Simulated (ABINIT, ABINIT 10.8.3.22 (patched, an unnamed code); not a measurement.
# RbH (Fm-3m): changed settings of a GW run in ABINIT

Aim: change inputs of a GW run on RbH (Fm-3m) and see what moves.

Program: ABINIT 10.8.3.22 (patched build). Level of theory: LDA and many-body steps on it, plane waves. Results are calculated unless marked as measured.

The database entry behind the starting cell differs from later determinations by our own check (0.1 to 0.3 % short, probably kX units), so it need not match the best structure at ambient conditions.

**1. Set-up**

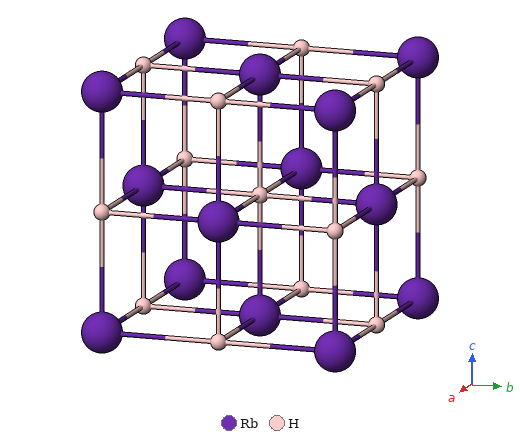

The cell as given, slightly off an axis (rubidium purple, hydrogen pink). This picture shows the conventional cell, with its axes. Some periodic images of atoms are drawn too.

As a file:

```cif
data_structure
_symmetry_space_group_name_H-M 'Fm-3m'
_symmetry_Int_Tables_number 225
_cell_length_a 6.0370
_cell_length_b 6.0370
_cell_length_c 6.0370
_cell_angle_alpha 90.000
_cell_angle_beta 90.000
_cell_angle_gamma 90.000
_cell_volume 220.02
loop_
_atom_site_label
_atom_site_type_symbol
_atom_site_symmetry_multiplicity
_atom_site_Wyckoff_symbol
_atom_site_fract_x
_atom_site_fract_y
_atom_site_fract_z
_atom_site_occupancy
Rb1 Rb 4 a 0.00000 0.00000 0.00000 1
H1 H 4 b 0.50000 0.00000 0.00000 1
```

The cell and positions come from the Crystallography Open Database and are kept as given unless a step says otherwise.

**2. Screening, 4×4×4 mesh, 55 bands, screening to 114.3 eV**

This step: ABINIT 10.8.3.22 (patched build); RPA screening on LDA, plane waves, norm-conserving pseudopotentials.

The RPA dielectric matrix is built and inverted for each q.

The input, run.abi:

```
acell 3*1.0 Angstrom
rprim 
  0.000000000000 3.018500000000 3.018500000000
  3.018500000000 0.000000000000 3.018500000000
  3.018500000000 3.018500000000 0.000000000000
ntypat 2
znucl 37 1
natom 2
typat 1 2
xred 
  0.000000000000 0.000000000000 0.000000000000
  0.500000000000 0.500000000000 0.500000000000
pp_dirpath "pseudos"
pseudos "Rb.upf, H.upf"
ecut 31
ngkpt 4 4 4
nshiftk 1
shiftk 0 0 0
kptopt 1
chksymbreak 0
istwfk *1
occopt 1
irdwfk 1
optdriver 3
nband 55
ecuteps 4.2
inclvkb 2
awtr 1
symchi 1
indata_prefix "in"
outdata_prefix "out"
tmpdata_prefix "tmp"
```

The run is started by

```
abinit run.abi > log
```

The log of the run:

```text
.Version 10.8.3.22 of ABINIT. v10.8.2 released Aug 2026.

 Symmetries : space group Fm -3 m (#225); Bravais cF (face-center cubic)
[... echo of the input left out ...]
== DATASET  1 ==================================================================
-   mpi_nproc: 1, omp_nthreads: -1 (-1 if OMP is not activated)

--- !DatasetInfo
iteration_state: {dtset: 1, }
dimensions: {natom: 2, nkpt: 8, mband: 55, nsppol: 1, nspinor: 1, nspden: 1, mpw: 3119, }
cutoff_energies: {ecut:  31.0, pawecutdg:  -1.0, }
electrons: {nelect:   1.00000000E+01, charge:   0.00000000E+00, occopt:   1.00000000E+00, tsmear:   1.00000000E-02, }

 SCREENING: Calculation of the susceptibility and dielectric matrices

 Based on a program developped by R.W. Godby, V. Olevano, G. Onida, and L. Reining.
 Incorporated in ABINIT by V. Olevano, G.-M. Rignanese, and M. Torrent.
.Using double precision arithmetic ; gwpc =  8

[... cell and pseudopotentials left out ...]
--------------------------------------------------------------------------------

 ==== K-mesh for the wavefunctions ====
 Number of points in the irreducible wedge :     8
[... list of points left out ...]
 Together with 48 symmetry operations and time-reversal symmetry
 yields    64 points in the full Brillouin Zone.

 ==== Q-mesh for the screening function ====
 Number of points in the irreducible wedge :     8
[... list of points left out ...]
 Together with 48 symmetry operations and time-reversal symmetry
 yields    64 points in the full Brillouin Zone.

 setmesh: FFT mesh size selected  =    27x   27x   27
          total number of points  =        19683

 vcoul_init : cutoff-mode = AUXILIARY_FUNCTION
 q-points for optical limit:   1
     1)      0.000010    0.000020    0.000030

- screening: taking advantage of time-reversal symmetry
- Maximum band index for partially occupied states nbvw = 5
- Remaining bands to be divided among processors   nbcw = 50
- Number of bands treated by each node ~50

 Number of electrons calculated from density =   10.0000; Expected =   10.0000
 average of density, n =  0.026940
 r_s =    2.0694
 omega_plasma =   15.8327 [eV]

 calculating chi0 at frequencies [eV] :
  1    0.000000E+00    0.000000E+00
  2    0.000000E+00    1.583272E+01

--------------------------------------------------------------------------------
  q-point number  1        q = ( 0.000000, 0.000000, 0.000000) [r.l.u.]
--------------------------------------------------------------------------------
[... chi0 elements left out ...]
 For q-point:  0.000010 0.000020 0.000030
  dielectric constant =   2.9004
  dielectric constant without local fields =   3.3185

  Average fulfillment of the sum rule on Im[epsilon] for q-point    1 :     75.62  [%]
[... wings left out ...]
  q-point number  2        q = ( 0.250000, 0.000000, 0.000000) [r.l.u.]
--------------------------------------------------------------------------------
[... chi0 elements left out ...]
  Average fulfillment of the sum rule on Im[epsilon] for q-point    2 :     89.61  [%]

 [... 6 further q-points ...]
```

Run time: 16 s. Hardware: 1 MPI rank of Arm Neoverse V1, shared host; peak memory 0.23 GiB.

Numbers from this step:

```yaml
eps_infinity_with_local_fields_on_this_mesh_along_the_program_s_q_direction: 2.900
the_same_without_local_fields: 3.318
plasma_frequency: 15.83 eV
plane_waves_in_the_screening_matrix: 169
```

Local fields lower ε∞ by 13 %.

**3. Base**

The self-energy is evaluated for the states that the input lists, and the levels follow from it, in one-shot runs by the linearised quasiparticle equation.

This step: G0W0 on LDA, plane waves, norm-conserving pseudopotentials.

run.abi, as its differences from that of step 2:

```diff
@@ -23,8 +23,17 @@
 irdwfk 1
-optdriver 3
+optdriver 4
 nband 55
+gwcalctyp 0
+ecutsigx 31
+symsigma 1
+nkptgw 2
+kptgw 
+  0.5000000000 0.0000000000 0.0000000000
+  0.0000000000 0.0000000000 0.0000000000
+bdgw 
+  3 8
+  2 9
 ecuteps 4.2
-inclvkb 2
-awtr 1
-symchi 1
+irdscr 1
+ppmodel 1
 indata_prefix "in"
```

The run is started by

```
abinit run.abi > log
```

The log of the run:

```text
.Version 10.8.3.22 of ABINIT. v10.8.2 released Aug 2026.

 Symmetries : space group Fm -3 m (#225); Bravais cF (face-center cubic)
[... echo of the input left out ...]
== DATASET  1 ==================================================================
-   mpi_nproc: 1, omp_nthreads: -1 (-1 if OMP is not activated)

--- !DatasetInfo
iteration_state: {dtset: 1, }
dimensions: {natom: 2, nkpt: 8, mband: 55, nsppol: 1, nspinor: 1, nspden: 1, mpw: 3119, }
cutoff_energies: {ecut:  31.0, pawecutdg:  -1.0, }
electrons: {nelect:   1.00000000E+01, charge:   0.00000000E+00, occopt:   1.00000000E+00, tsmear:   1.00000000E-02, }

 SIGMA: Calculation of the GW corrections

 Based on a program developped by R.W. Godby, V. Olevano, G. Onida, and L. Reining.
 Incorporated in ABINIT by V. Olevano, G.-M. Rignanese, and M. Torrent.
.Using double precision arithmetic ; gwpc =  8

[... cell and pseudopotentials left out ...]
--------------------------------------------------------------------------------

 ==== K-mesh for the wavefunctions ====
 Number of points in the irreducible wedge :     8
[... list of points left out ...]
 Together with 48 symmetry operations and time-reversal symmetry
 yields    64 points in the full Brillouin Zone.

 ==== Q-mesh for screening function ====
 Number of points in the irreducible wedge :     8
[... list of points left out ...]
 Together with 48 symmetry operations and time-reversal symmetry
 yields    64 points in the full Brillouin Zone.

 vcoul_init : cutoff-mode = AUXILIARY_FUNCTION
 q-points for optical limit:   1
     1)      0.000010    0.000020    0.000030
 setmesh: FFT mesh size selected  =    45x   45x   45
          total number of points  =        91125

 Number of electrons calculated from density =   10.0000; Expected =   10.0000
 average of density, n =  0.026940
 r_s =    2.0694
 omega_plasma =   15.8327 [eV]

 === KS Band Gaps ===
  >>>> For spin  1
   Minimum direct gap =   2.5356 [eV], located at k-point      :   0.5000  0.0000  0.0000
   Fundamental gap    =   2.5356 [eV], Top of valence bands at :   0.5000  0.0000  0.0000
                                       Bottom of conduction at :   0.5000  0.0000  0.0000
 SIGMA fundamental parameters:
 PLASMON POLE MODEL  1
 number of plane-waves for SigmaX                 3119
 number of plane-waves for SigmaC and W            169
 number of plane-waves for wavefunctions          3119
 number of bands                                    55
 number of independent spin polarizations            1
 number of spinorial components                      1
 number of k-points in IBZ                           8
 number of q-points in IBZ                           8
 number of symmetry operations                      48
 number of k-points in BZ                           64
 number of q-points in BZ                           64
 number of frequencies for dSigma/dE                 9
 frequency step for dSigma/dE [eV]                0.25
 number of omega for Sigma on real axis              0
 max omega for Sigma on real axis  [eV]           0.00
 zcut for avoiding poles [eV]                     0.10

 EPSILON^-1 parameters (SCR file):
 dimension of the eps^-1 matrix on file            169
 dimension of the eps^-1 matrix used               169
 number of plane-waves for wavefunctions          3119
 number of bands                                    55
 number of q-points in IBZ                           8
 number of frequencies                               2
 number of real frequencies                          1
 number of imag frequencies                          1

 matrix elements of self-energy operator (all in [eV])

 Perturbative Calculation

--- !SelfEnergy_ee
iteration_state: {dtset: 1, }
kpoint     : [   0.500,    0.000,    0.000, ]
spin       : 1
KS_gap     :    2.536
QP_gap     :    5.019
Delta_QP_KS:    2.483
data: !SigmaeeData |
     Band     E0 <VxcDFT>   SigX SigC(E0)      Z dSigC/dE  Sig(E)    E-E0       E
        3 -10.629 -15.147 -20.890   3.068   0.777  -0.286 -17.227  -2.080 -12.709
        4 -10.629 -15.147 -20.890   3.068   0.777  -0.286 -17.227  -2.080 -12.709
        5  -0.550 -10.050 -13.445   1.529   0.782  -0.279 -11.508  -1.458  -2.008
        6   1.985  -6.866  -2.799  -2.840   0.836  -0.196  -5.841   1.025   3.010
        7   5.472  -8.410  -3.519  -3.074   0.827  -0.209  -6.907   1.503   6.976
        8   5.472  -8.410  -3.519  -3.074   0.827  -0.209  -6.907   1.503   6.976

--- !SelfEnergy_ee
iteration_state: {dtset: 1, }
kpoint     : [   0.000,    0.000,    0.000, ]
spin       : 1
KS_gap     :    8.543
QP_gap     :   10.953
Delta_QP_KS:    2.410
data: !SigmaeeData |
     Band     E0 <VxcDFT>   SigX SigC(E0)      Z dSigC/dE  Sig(E)    E-E0       E
[...]
7   6.044  -8.470  -3.307  -3.236   0.822  -0.216  -6.885   1.585   7.629
        8   6.044  -8.470  -3.307  -3.236   0.822  -0.216  -6.885   1.585   7.629
        9   6.044  -8.470  -3.307  -3.236   0.822  -0.216  -6.885   1.585   7.629

== END DATASET(S) ==============================================================
================================================================================

 -outvars: echo values of variables after computation  --------
           etotal      0.0000000000E+00
            nband          55
             nkpt           8
          spgroup         225
 [... the other variables as echoed above ...]

 Calculation completed.
```

It took 14 s on 1 MPI rank; peak memory 0.25 GiB.

This step gave:

| Item | Value |
| --- | --- |
| G0W0 gap on the points computed | 5.018 eV |
| starting gap on the mesh | 2.536 eV |
| k of the valence top | 0.5, 0, 0 |
| k of the conduction bottom | 0.5, 0, 0 |
| Z at the valence top | 0.782 |
| Z at the conduction bottom | 0.836 |
| least direct G0W0 gap on the computed points | 5.018 eV |

The gap on the mesh goes from 2.54 eV to 5.02 eV, a correction of +2.48 eV.

(Continued in part 2 of 2.)

[Paths, hosts, dates, memory and timing lines, banners, echoed tables and standing remarks are left out of the program output.]

[Logs are printed without paths, hosts, clocks, repeated set-up lines and the standing remarks that a program may print on its own settings, such as how far it seeks lower states.]

[Runs of the session that timed out or met a known fault of the program may be left out.]

[Hosts, paths, dates, database ids (printed as entryN), source tags and the programs' standing remarks are cut or masked in the printed files.]

[G0W0 gaps are taken among the corrected bands and points alone; a level outside them can change the order at an edge.]

[Where the unnamed code stands beside ABINIT at settings called matched, ABINIT's density can come from a denser mesh and the files from another edition; pairs whose starting gaps differed by over 0.03 eV were left out, so agreement reads better than it is.]
